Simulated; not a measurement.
# InP (F-43m): optical mode 1 T2, moving along [001] against strain, fitted and tested on a withheld row

The database entry behind the starting cell differs from later determinations by our own check (0.1 to 0.3 % short, probably kX units), so it need not match the best structure at ambient conditions.

System: InP (F-43m), 1 P and 1 In in the cell. From the study “InP (F-43m): modes against uniaxial strain along [110]”.

Method: DFT LDA, scalar-relativistic, plane waves, PAW; PAW set soft_1. Settings shared by all rows: cutoff 420 eV. With the field response the log warns that the k mesh is coarse for the force constants too, so the frequencies are to be taken as unconverged. These are harmonic frequencies at zero temperature: anharmonic shifts, linewidths and thermal expansion are left out. The PAW files were made for PBE; the program adapts parts of them to the functional of the run, but their partial waves stay those of PBE, an approximation that was not tested in this session. Only the zone centre was solved, so an instability at another wavevector cannot show here.

Without the LO-TO term; optical modes are counted from below at rest and tracked from member to member by their patterns, and modes that stay within 0.3 cm⁻¹ of each other stand once; labels, where given, are those at rest; the edges not held and the atoms are relaxed in each cell.

Results; the value marked ? is withheld:

| strain (%) | optical mode 1 T2, moving along [001] (cm⁻¹) |
| --- | --- |
| -4 | 314.62 |
| -3 | 311.81 |
| -2 | 309.04 |
| -1 | 306.30 |
| 0 | ? |
| 1 | 300.99 |
| 2 | 298.43 |
| 3 | 295.92 |
| 4 | 293.48 |

In doubt: the program warns that the response may not be converged on this k-mesh (in some of the runs), which bears on the force constants and all frequencies.

**Question.** What optical mode 1 T2, moving along [001] should the row at strain = 0 % hold? Fit a suitable law to the other rows.

**Law.** A mode that keeps its pattern shifts smoothly with strain, linearly at first; a cubic holds the slope and its change. In symbols, ω = c0 + c1 x + c2 x² + c3 x³, x in %, with optical mode 1 T2, moving along [001] in cm⁻¹.

**Fit.** Least squares on 8 rows gives c0 = 303.623, c1 = -2.6558, c2 = 0.026802 and c3 = 8.3333e-4.

| strain (%) | computed | fit | computed − fit |
| --- | --- | --- | --- |
| -4 | 314.62 | 314.622 | -0.002 |
| -3 | 311.81 | 311.809 | 0.001 |
| -2 | 309.04 | 309.035 | 0.005 |
| -1 | 306.30 | 306.305 | -0.005 |
| 1 | 300.99 | 300.995 | -0.005 |
| 2 | 298.43 | 298.425 | 0.005 |
| 3 | 295.92 | 295.919 | 0.001 |
| 4 | 293.48 | 293.482 | -0.002 |

At zero strain the mode shifts by -2.66 cm⁻¹, or -0.875 %, for each percent of strain.

**Prediction.** At strain = 0 % the law predicts 303.623 cm⁻¹. The computed value is 303.62 cm⁻¹, within one unit of its last digit of the prediction. The row lies between fitted rows, so this is an interpolation. The miss is of the size of the rounding of the printed values.

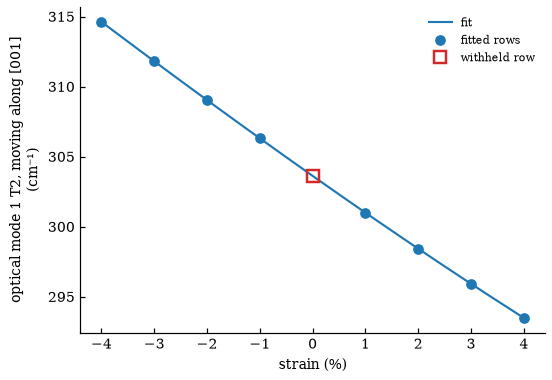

The rows, the fitted law and the withheld row.

Wall times in the study that this comes from, which may hold more runs than are used here (LDA, InP, 2 atoms, cutoff 420 eV), all on 4 threads of Arm Neoverse V2, shared host:

| run | k-mesh | runs | wall time |
| --- | --- | --- | --- |
| cell relaxation | 10×10×10 | 1 | 3.6 s |
| cell relaxation | 20×20×20 | 9 | 8.6 to 76 s each |
| DFPT phonons | 20×20×20 | 9 | 2.1 to 2.4 min each |

[Hosts, paths, dates, database ids (printed as entryN), source tags and the programs' standing remarks are cut or masked in the printed files.]
